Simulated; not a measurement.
Below: the modes against wavenumber of ZnO (zincite), space group P6_3mc.

Computed with an electronic-structure code: DFT PBE, scalar-relativistic, plane waves, PAW. Run with cutoff 420 eV, 9×9×6 k-mesh, fixed occupations, 3×3×2 q-mesh, PAW set soft 2. The program's warnings: phonon interpolation lacks quadrupole term. The crystal is polar: long-wave LO modes that the supercell lacks would add about -126 meV at 0 K by a Fröhlich model. The expansion comes from force constants on a 3×3×2 mesh, too coarse for the soft acoustic modes that set it at low temperature.

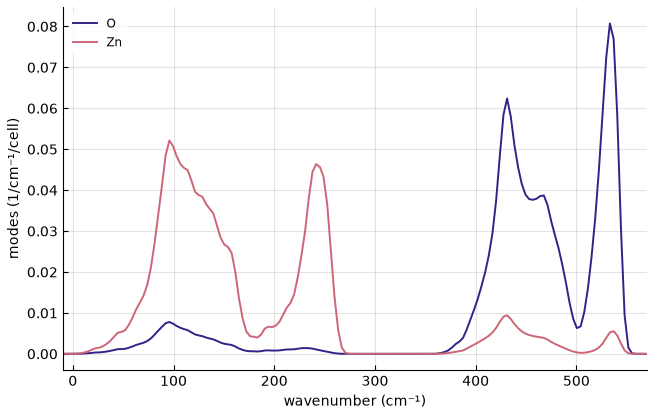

Modes, plotted against wavenumber.

What does this show?

The most distinct maxima of the modes (O) lie at 431 and 533 cm⁻¹, the highest at 533 cm⁻¹. The top quarter of the spectrum is 91 % motion of O, the lightest element.

Wall times in the study that this comes from, which may hold more runs than are used here (PBE, ZnO, cutoff 420 eV), all on 4 threads of Intel Xeon 6975P-C (Granite Rapids), shared host:

| run | atoms | k-mesh | q-mesh | dense mesh | runs | wall time |
| --- | --- | --- | --- | --- | --- | --- |
| SCF | 4 | 6×6×4 | – | – | 1 | 0.38 s |
| relaxation of atoms | 4 | 9×9×6 | – | – | 1 | 3.1 s |
| SCF, dense-mesh levels and bands, from a saved state | 4 | 9×9×6 | – | 18×18×8 | 1 | 2.8 s |
| SCF and states at listed k-points, from a saved state | 4 | 9×9×6 | – | – | 4 | 0.71 to 1.8 s each |
| DFPT phonons | 4 | 9×9×6 | – | – | 1 | 31 s |
| SCF and states at listed k-points | 4 | 9×9×6 | – | – | 8 | 0.99 to 3 s each |
| DFPT phonons | 4 | 10×10×6 | 2×2×1 | – | 1 | 23 s |
| SCF and states at listed k-points | 16 | 3×3×3 | – | – | 37 | 1.7 to 4.3 s each |
| DFPT phonons | 4 | 9×9×6 | 3×3×2 | – | 3 | 2.3 to 2.4 min each |
| SCF and states at listed k-points | 72 | 2×2×2 | – | – | 19 | 31 to 64 s each |
| cell relaxation | 4 | 9×9×6 | – | – | 2 | 5.5 to 5.8 s each |

Each time is that of one step. Some steps read the files of earlier runs, which need not all be listed here.

[Hosts, paths, dates, database ids (printed as entryN), source tags and the programs' standing remarks are cut or masked in the printed files.]
